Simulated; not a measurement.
# The crystal structure of GaMo₃

GaMo₃, cubic, space group Pm3̄n (No. 223), a = 4.940 Å. This is the relaxed structure, by r²SCAN.

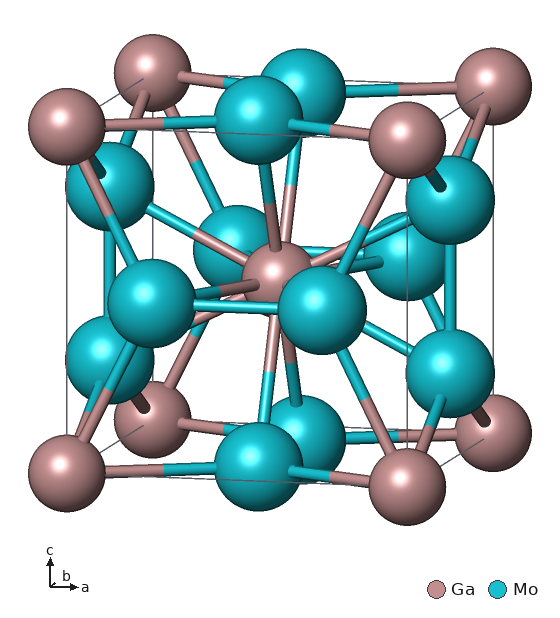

Thin lines mark the conventional cell.

Around each Ga lie twelve Mo, at the corners of a distorted icosahedron, 2.76 Å away. Around each Mo lie two Mo, in a straight line, 2.47 Å away.

The conventional cell holds 2 formula units in 120.5 Å³, which makes a density of 9.85 g/cm³. Whether GaMo₃ takes this structure at room conditions isn't tested here.

Measured cost: 23 s on 4 threads of Intel Xeon Platinum 8375C at 2.90GHz (Ice Lake), shared host (cell relaxation, r2SCAN, GaMo3, 8 atoms, k-mesh 8×8×8, cutoff 500 eV).
